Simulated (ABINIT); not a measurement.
# GaS (P6_3/mmc): G0W0 in ABINIT against the plane-wave cutoff, part 2 of 2

Aim: move the plane-wave cutoff of a G0W0 run on GaS (P6_3/mmc) over a wide range.

ABINIT 10.8.3; PBE and many-body steps on it, plane waves. Known limits of the many-body steps: not at the basis limit; exchange with frozen shells missing; no spin-orbit coupling; coarse k mesh.

So far. Step 5 (Empty states on the mesh, 3×3×1 mesh, 149 bands): On this mesh the gap is 1.651 eV. Step 6 (Screening, 3×3×1 mesh, 137 bands, screening to 106.1 eV): Local fields lower ε∞ by 13 %. On a Γ-centred mesh this coarse the value itself is usually too large, while a short band sum pulls it down.

## 8. Screening, 3×3×1 mesh, 137 bands, screening to 106.1 eV

This step: RPA screening on PBE, plane waves, norm-conserving pseudopotentials.

Contents of run.abi:

```
acell 3*1.0 Angstrom
rprim 
  3.585000000019 -0.000000000004 0.000000000000
  -1.792500000006 3.104701072586 0.000000000000
  0.000000000000 0.000000000000 15.500000000000
ntypat 2
znucl 31 16
natom 8
typat 1 1 1 1 2 2 2 2
xred 
  0.333333333333 0.666666666667 0.170000000000
  0.666666666667 0.333333333333 0.670000000000
  0.333333333333 0.666666666667 0.330000000000
  0.666666666667 0.333333333333 0.830000000000
  0.333333333333 0.666666666667 0.600000000000
  0.666666666667 0.333333333333 0.100000000000
  0.333333333333 0.666666666667 0.900000000000
  0.666666666667 0.333333333333 0.400000000000
pp_dirpath "pseudos"
pseudos "Ga.upf, S.upf"
ecut 29
ngkpt 3 3 1
nshiftk 1
shiftk 0 0 0
kptopt 1
chksymbreak 0
istwfk *1
occopt 1
irdwfk 1
optdriver 3
nband 137
ecuteps 3.9
inclvkb 2
awtr 1
symchi 1
indata_prefix "in"
outdata_prefix "out"
tmpdata_prefix "tmp"
```

Started as:

```
> OMP_NUM_THREADS=1 mpirun -n 8 abinit run.abi > log
```

Numbers of over 12 decimals in the logs are rounded to 6 here.

Log:

```text
.Version 10.8.3 of ABINIT. v10.8.2 released Aug 2026.

 Symmetries : space group P6_3/m m c (#194); Bravais hP (primitive hexag.)
[... echo of the input left out ...]
== DATASET  1 ==================================================================
-   mpi_nproc: 8, omp_nthreads: 1 (-1 if OMP is not activated)

--- !DatasetInfo
iteration_state: {dtset: 1, }
dimensions: {natom: 8, nkpt: 3, mband: 137, nsppol: 1, nspinor: 1, nspden: 1, mpw: 8741, }
cutoff_energies: {ecut:  29.0, pawecutdg:  -1.0, }
electrons: {nelect:   7.60000000E+01, charge:   0.00000000E+00, occopt:   1.00000000E+00, tsmear:   1.00000000E-02, }

 SCREENING: Calculation of the susceptibility and dielectric matrices

 Based on a program developped by R.W. Godby, V. Olevano, G. Onida, and L. Reining.
 Incorporated in ABINIT by V. Olevano, G.-M. Rignanese, and M. Torrent.
.Using double precision arithmetic ; gwpc =  8

[... cell and pseudopotentials left out ...]
--------------------------------------------------------------------------------

 ==== K-mesh for the wavefunctions ====
 Number of points in the irreducible wedge :     3
[... list of points left out ...]
 Together with 24 symmetry operations and time-reversal symmetry
 yields     9 points in the full Brillouin Zone.

 ==== Q-mesh for the screening function ====
 Number of points in the irreducible wedge :     3
[... list of points left out ...]
 Together with 24 symmetry operations and time-reversal symmetry
 yields     9 points in the full Brillouin Zone.

 setmesh: FFT mesh size selected  =    20x   20x  100
          total number of points  =        40000

 vcoul_init : cutoff-mode = AUXILIARY_FUNCTION
 q-points for optical limit:   1
     1)      0.000010    0.000020    0.000030

- screening: taking advantage of time-reversal symmetry
- Maximum band index for partially occupied states nbvw = 38
- Remaining bands to be divided among processors   nbcw = 99
- Number of bands treated by each node ~12

 Number of electrons calculated from density =   76.0000; Expected =   76.0000
 average of density, n =  0.065279
 r_s =    1.5407
 omega_plasma =   24.6458 [eV]

 calculating chi0 at frequencies [eV] :
  1    0.000000E+00    0.000000E+00
  2    0.000000E+00    2.464585E+01

--------------------------------------------------------------------------------
  q-point number  1        q = ( 0.000000, 0.000000, 0.000000) [r.l.u.]
--------------------------------------------------------------------------------
[... chi0 elements left out ...]
 For q-point:  0.000010 0.000020 0.000030
  dielectric constant =   9.6758
  dielectric constant without local fields =  11.0702

  Average fulfillment of the sum rule on Im[epsilon] for q-point    1 :     46.79  [%]
[... wings left out ...]
  q-point number  2        q = ( 0.333333, 0.000000, 0.000000) [r.l.u.]
--------------------------------------------------------------------------------
[... chi0 elements left out ...]
  Average fulfillment of the sum rule on Im[epsilon] for q-point    2 :     43.19  [%]

 [... 1 further q-points ...]
```

Wall time 27 s (8 MPI ranks of AMD EPYC 7R43, shared host); peak memory 2.2 GiB.

This step gave:

```yaml
eps_infinity_with_local_fields_on_this_mesh_along_the_program_s_q_direction: 9.676
the_same_without_local_fields: 11.07
plasma_frequency: 24.65 eV
plane_waves_in_the_screening_matrix: 393
```

## 9. 29 Ha

The self-energy is evaluated for the states that the input lists, and the levels follow from it, in one-shot runs by the linearised quasiparticle equation.

This step: G0W0 on PBE, plane waves, norm-conserving pseudopotentials.

run.abi, as its differences from that of step 8:

```diff
@@ -29,8 +29,15 @@
 irdwfk 1
-optdriver 3
+optdriver 4
 nband 137
+gwcalctyp 0
+ecutsigx 29
+symsigma 1
+nkptgw 1
+kptgw 
+  0.0000000000 0.0000000000 0.0000000000
+bdgw 
+  36 40
 ecuteps 3.9
-inclvkb 2
-awtr 1
-symchi 1
+irdscr 1
+ppmodel 1
 indata_prefix "in"
```

Log:

```text
.Version 10.8.3 of ABINIT. v10.8.2 released Aug 2026.

 Symmetries : space group P6_3/m m c (#194); Bravais hP (primitive hexag.)
[... echo of the input left out ...]
== DATASET  1 ==================================================================
-   mpi_nproc: 8, omp_nthreads: 1 (-1 if OMP is not activated)

--- !DatasetInfo
iteration_state: {dtset: 1, }
dimensions: {natom: 8, nkpt: 3, mband: 137, nsppol: 1, nspinor: 1, nspden: 1, mpw: 8741, }
cutoff_energies: {ecut:  29.0, pawecutdg:  -1.0, }
electrons: {nelect:   7.60000000E+01, charge:   0.00000000E+00, occopt:   1.00000000E+00, tsmear:   1.00000000E-02, }

 SIGMA: Calculation of the GW corrections

 Based on a program developped by R.W. Godby, V. Olevano, G. Onida, and L. Reining.
 Incorporated in ABINIT by V. Olevano, G.-M. Rignanese, and M. Torrent.
.Using double precision arithmetic ; gwpc =  8

[... cell and pseudopotentials left out ...]
--------------------------------------------------------------------------------

 ==== K-mesh for the wavefunctions ====
 Number of points in the irreducible wedge :     3
[... list of points left out ...]
 Together with 24 symmetry operations and time-reversal symmetry
 yields     9 points in the full Brillouin Zone.

 ==== Q-mesh for screening function ====
 Number of points in the irreducible wedge :     3
[... list of points left out ...]
 Together with 24 symmetry operations and time-reversal symmetry
 yields     9 points in the full Brillouin Zone.

 vcoul_init : cutoff-mode = AUXILIARY_FUNCTION
 q-points for optical limit:   1
     1)      0.000010    0.000020    0.000030
 setmesh: FFT mesh size selected  =    30x   30x  144
          total number of points  =       129600

 Number of electrons calculated from density =   76.0000; Expected =   76.0000
[...]
number of q-points in IBZ                           3
 number of symmetry operations                      24
 number of k-points in BZ                            9
 number of q-points in BZ                            9
 number of frequencies for dSigma/dE                 9
 frequency step for dSigma/dE [eV]                0.25
 number of omega for Sigma on real axis              0
 max omega for Sigma on real axis  [eV]           0.00
 zcut for avoiding poles [eV]                     0.10

 EPSILON^-1 parameters (SCR file):
 dimension of the eps^-1 matrix on file            393
 dimension of the eps^-1 matrix used               393
 number of plane-waves for wavefunctions          8741
 number of bands                                   137
 number of q-points in IBZ                           3
 number of frequencies                               2
 number of real frequencies                          1
 number of imag frequencies                          1

 matrix elements of self-energy operator (all in [eV])

 Perturbative Calculation

--- !SelfEnergy_ee
iteration_state: {dtset: 1, }
kpoint     : [   0.000,    0.000,    0.000, ]
spin       : 1
KS_gap     :    1.646
QP_gap     :    2.548
Delta_QP_KS:    0.902
data: !SigmaeeData |
     Band     E0 <VxcDFT>   SigX SigC(E0)      Z dSigC/dE  Sig(E)    E-E0       E
       36   2.295 -13.989 -17.158   2.823   0.775  -0.289 -14.257  -0.268   2.027
       37   2.295 -13.989 -17.158   2.823   0.775  -0.289 -14.257  -0.268   2.027
       38   3.712 -13.126 -15.441   1.948   0.782  -0.278 -13.413  -0.288   3.425
       39   5.358 -12.236  -7.860  -3.603   0.796  -0.257 -11.621   0.615   5.973
       40   6.060 -12.639  -8.059  -3.660   0.790  -0.265 -11.911   0.728   6.787

== END DATASET(S) ==============================================================
================================================================================

 -outvars: echo values of variables after computation  --------
           etotal      0.0000000000E+00
            nband         137
             nkpt           3
          spgroup         194
 [... the other variables as echoed above ...]

 Calculation completed.
```

Wall time 8.9 s (8 MPI ranks); peak memory 1.4 GiB.

Numbers from this step:

```yaml
g0w0_gap_on_the_points_computed: 2.548 eV
starting_gap_on_the_mesh: 1.646 eV
k_of_the_valence_top: 0, 0, 0
k_of_the_conduction_bottom: 0, 0, 0
z_at_the_valence_top: 0.782
z_at_the_conduction_bottom: 0.796
least_direct_g0w0_gap_on_the_computed_points: 2.548 eV
```

The gap on the mesh goes from 1.65 eV to 2.55 eV, a correction of +0.90 eV.

## 10. Screening, 3×3×1 mesh, 137 bands, screening to 106.1 eV

This step: RPA screening on PBE, plane waves, norm-conserving pseudopotentials.

run.abi, as its differences from that of step 9:

```diff
@@ -20,3 +20,3 @@
 pseudos "Ga.upf, S.upf"
-ecut 29
+ecut 36
 ngkpt 3 3 1
@@ -29,15 +29,8 @@
 irdwfk 1
-optdriver 4
+optdriver 3
 nband 137
-gwcalctyp 0
-ecutsigx 29
-symsigma 1
-nkptgw 1
-kptgw 
-  0.0000000000 0.0000000000 0.0000000000
-bdgw 
-  36 40
 ecuteps 3.9
-irdscr 1
-ppmodel 1
+inclvkb 2
+awtr 1
+symchi 1
 indata_prefix "in"
```

Log:

```text
.Version 10.8.3 of ABINIT. v10.8.2 released Aug 2026.

 Symmetries : space group P6_3/m m c (#194); Bravais hP (primitive hexag.)
[... echo of the input left out ...]
== DATASET  1 ==================================================================
-   mpi_nproc: 8, omp_nthreads: 1 (-1 if OMP is not activated)

--- !DatasetInfo
iteration_state: {dtset: 1, }
dimensions: {natom: 8, nkpt: 3, mband: 137, nsppol: 1, nspinor: 1, nspden: 1, mpw: 12039, }
cutoff_energies: {ecut:  36.0, pawecutdg:  -1.0, }
[...]
--------------------------------------------------------------------------------
[... chi0 elements left out ...]
 For q-point:  0.000010 0.000020 0.000030
  dielectric constant =   9.6682
  dielectric constant without local fields =  11.0619

  Average fulfillment of the sum rule on Im[epsilon] for q-point    1 :     46.74  [%]
[... wings left out ...]
  q-point number  2        q = ( 0.333333, 0.000000, 0.000000) [r.l.u.]
--------------------------------------------------------------------------------
[... chi0 elements left out ...]
  Average fulfillment of the sum rule on Im[epsilon] for q-point    2 :     43.15  [%]

 [... 1 further q-points ...]
```

Elapsed: 84 s, on 8 MPI ranks; peak memory 2.8 GiB.

This step gave:

| Item | Value |
| --- | --- |
| ε∞ with local fields, on this mesh, along the program's q direction | 9.668 |
| the same without local fields | 11.06 |
| plasma frequency | 24.65 eV |
| plane waves in the screening matrix | 393 |

## 11. 36 Ha

This step: G0W0 on PBE, plane waves, norm-conserving pseudopotentials.

run.abi, as its differences from that of step 10:

```diff
@@ -29,8 +29,15 @@
 irdwfk 1
-optdriver 3
+optdriver 4
 nband 137
+gwcalctyp 0
+ecutsigx 36
+symsigma 1
+nkptgw 1
+kptgw 
+  0.0000000000 0.0000000000 0.0000000000
+bdgw 
+  36 40
 ecuteps 3.9
-inclvkb 2
-awtr 1
-symchi 1
+irdscr 1
+ppmodel 1
 indata_prefix "in"
```

Log:

```text
.Version 10.8.3 of ABINIT. v10.8.2 released Aug 2026.

 Symmetries : space group P6_3/m m c (#194); Bravais hP (primitive hexag.)
[... echo of the input left out ...]
== DATASET  1 ==================================================================
-   mpi_nproc: 8, omp_nthreads: 1 (-1 if OMP is not activated)

--- !DatasetInfo
iteration_state: {dtset: 1, }
dimensions: {natom: 8, nkpt: 3, mband: 137, nsppol: 1, nspinor: 1, nspden: 1, mpw: 12039, }
cutoff_energies: {ecut:  36.0, pawecutdg:  -1.0, }
[...]
38   3.710 -13.127 -15.447   1.948   0.782  -0.278 -13.418  -0.291   3.419
       39   5.361 -12.227  -7.850  -3.605   0.796  -0.257 -11.613   0.614   5.975
       40   6.061 -12.630  -8.049  -3.662   0.790  -0.265 -11.904   0.727   6.788

== END DATASET(S) ==============================================================
================================================================================

 -outvars: echo values of variables after computation  --------
           etotal      0.0000000000E+00
            nband         137
             nkpt           3
          spgroup         194
 [... the other variables as echoed above ...]

 Calculation completed.
```

Elapsed: 17 s, on 8 MPI ranks; peak memory 1.9 GiB.

Numbers from this step:

```
G0W0 gap on the points computed              : 2.556 eV
starting gap on the mesh                     : 1.651 eV
k of the valence top                         : 0, 0, 0
k of the conduction bottom                   : 0, 0, 0
least direct G0W0 gap on the computed points : 2.556 eV
```

Against the run before, the gap moves by +0.008 eV.

## 12. Screening, 3×3×1 mesh, 137 bands, screening to 106.1 eV

This step: RPA screening on PBE, plane waves, norm-conserving pseudopotentials.

run.abi, as its differences from that of step 11:

```diff
@@ -20,3 +20,3 @@
 pseudos "Ga.upf, S.upf"
-ecut 36
+ecut 45
 ngkpt 3 3 1
@@ -29,15 +29,8 @@
 irdwfk 1
-optdriver 4
+optdriver 3
 nband 137
-gwcalctyp 0
-ecutsigx 36
-symsigma 1
-nkptgw 1
-kptgw 
-  0.0000000000 0.0000000000 0.0000000000
-bdgw 
-  36 40
 ecuteps 3.9
-irdscr 1
-ppmodel 1
+inclvkb 2
+awtr 1
+symchi 1
 indata_prefix "in"
```

Log:

```text
.Version 10.8.3 of ABINIT. v10.8.2 released Aug 2026.

 Symmetries : space group P6_3/m m c (#194); Bravais hP (primitive hexag.)
[... echo of the input left out ...]
== DATASET  1 ==================================================================
-   mpi_nproc: 8, omp_nthreads: 1 (-1 if OMP is not activated)

--- !DatasetInfo
iteration_state: {dtset: 1, }
dimensions: {natom: 8, nkpt: 3, mband: 137, nsppol: 1, nspinor: 1, nspden: 1, mpw: 16842, }
cutoff_energies: {ecut:  45.0, pawecutdg:  -1.0, }
[...]
--------------------------------------------------------------------------------
[... chi0 elements left out ...]
 For q-point:  0.000010 0.000020 0.000030
  dielectric constant =   9.6682
  dielectric constant without local fields =  11.0619

  Average fulfillment of the sum rule on Im[epsilon] for q-point    1 :     46.74  [%]
[... wings left out ...]
  q-point number  2        q = ( 0.333333, 0.000000, 0.000000) [r.l.u.]
--------------------------------------------------------------------------------
[... chi0 elements left out ...]
  Average fulfillment of the sum rule on Im[epsilon] for q-point    2 :     43.15  [%]

 [... 1 further q-points ...]
```

Elapsed: 47 s, on 8 MPI ranks; peak memory 3.7 GiB.

This step gave:

* ε∞ with local fields, on this mesh, along the program's q direction: 9.668
* the same without local fields: 11.06
* plasma frequency: 24.65 eV
* plane waves in the screening matrix: 393

## 13. 45 Ha

This step: G0W0 on PBE, plane waves, norm-conserving pseudopotentials.

run.abi, as its differences from that of step 12:

```diff
@@ -29,8 +29,15 @@
 irdwfk 1
-optdriver 3
+optdriver 4
 nband 137
+gwcalctyp 0
+ecutsigx 45
+symsigma 1
+nkptgw 1
+kptgw 
+  0.0000000000 0.0000000000 0.0000000000
+bdgw 
+  36 40
 ecuteps 3.9
-inclvkb 2
-awtr 1
-symchi 1
+irdscr 1
+ppmodel 1
 indata_prefix "in"
```

Log:

```text
.Version 10.8.3 of ABINIT. v10.8.2 released Aug 2026.

 Symmetries : space group P6_3/m m c (#194); Bravais hP (primitive hexag.)
[... echo of the input left out ...]
== DATASET  1 ==================================================================
-   mpi_nproc: 8, omp_nthreads: 1 (-1 if OMP is not activated)

--- !DatasetInfo
iteration_state: {dtset: 1, }
dimensions: {natom: 8, nkpt: 3, mband: 137, nsppol: 1, nspinor: 1, nspden: 1, mpw: 16842, }
cutoff_energies: {ecut:  45.0, pawecutdg:  -1.0, }
[...]
38   3.709 -13.127 -15.449   1.948   0.782  -0.278 -13.419  -0.292   3.417
       39   5.360 -12.227  -7.850  -3.605   0.796  -0.257 -11.613   0.614   5.974
       40   6.061 -12.631  -8.050  -3.662   0.790  -0.265 -11.904   0.726   6.787

== END DATASET(S) ==============================================================
================================================================================

 -outvars: echo values of variables after computation  --------
           etotal      0.0000000000E+00
            nband         137
             nkpt           3
          spgroup         194
 [... the other variables as echoed above ...]

 Calculation completed.
```

Wall time 12 s (8 MPI ranks); peak memory 2.3 GiB.

This step gave:

| Item | Value |
| --- | --- |
| G0W0 gap on the points computed | 2.557 eV |
| starting gap on the mesh | 1.651 eV |
| k of the valence top | 0, 0, 0 |
| k of the conduction bottom | 0, 0, 0 |
| least direct G0W0 gap on the computed points | 2.557 eV |

Against the run before, the gap moves by +0.001 eV.

## 14. The runs together

Times are wall times on 8 MPI ranks of AMD EPYC 7R43, shared host, good to a factor of about two. A run's time includes the screening step that it read.

```tsv
run	mesh	bands	screening cutoff (eV)	DFT gap (eV)	gap on the mesh (eV)	direct (eV)	ε∞ used	time
22 Ha	3×3×1	137	106.1	1.528	2.415	2.415	9.90	28 s
29 Ha	3×3×1	137	106.1	1.646	2.548	2.548	9.68	35 s
36 Ha	3×3×1	137	106.1	1.651	2.556	2.556	9.67	1.7 min
45 Ha	3×3×1	137	106.1	1.651	2.557	2.557	9.67	59 s
```

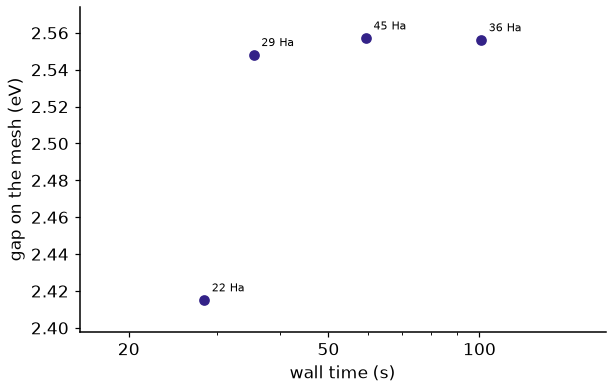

Result against wall time.

## 15. Results

```yaml
22_ha: 2.415 eV
29_ha: 2.548 eV
36_ha: 2.556 eV
45_ha: 2.557 eV
known_limits: not at the basis limit; exchange with frozen shells missing; no spin-orbit coupling; coarse k mesh
```

The setting moved: plane-wave cutoff. From 22 Ha to 45 Ha the gap moves by +0.14 eV, for 2.1 times the time. It holds to 0.03 eV from 29 Ha on. Bands and screening cutoff are coupled, so a series along one setting does not show full convergence. Bands and cutoff are finite, so the gap is not at the basis limit. The miss can reach some tenths of an eV and take either sign; the mesh is an error of its own. In the G0W0 runs levels were corrected at 1 k point alone, so a gap called «on the mesh» is the least over those, and an edge elsewhere would be missed. The 3×3×1 mesh is coarse for this cell, which bears on the long-range parts of exchange and screening. The norm-conserving file of at least one element keeps a d shell over frozen s and p shells of the same row. Exchange with those shells is missing from the self-energy, an error of 0.3 to 0.9 eV in cases checked, whose sign depends on which edge lies on those atoms. The many-body steps are scalar-relativistic: spin-orbit coupling is not in them.

[Paths, hosts, dates, memory and timing lines, banners, echoed tables and standing remarks are left out of the program output.]

[Logs are printed without paths, hosts, clocks, repeated set-up lines and the standing remarks that a program may print on its own settings, such as how far it seeks lower states.]

[Runs of the session that timed out or met a known fault of the program may be left out.]

[Hosts, paths, dates, database ids (printed as entryN), source tags and the programs' standing remarks are cut or masked in the printed files.]

[G0W0 gaps are taken among the corrected bands and points alone; a level outside them can change the order at an edge.]

[Where the unnamed code stands beside ABINIT at settings called matched, ABINIT's density can come from a denser mesh and the files from another edition; pairs whose starting gaps differed by over 0.03 eV were left out, so agreement reads better than it is.]
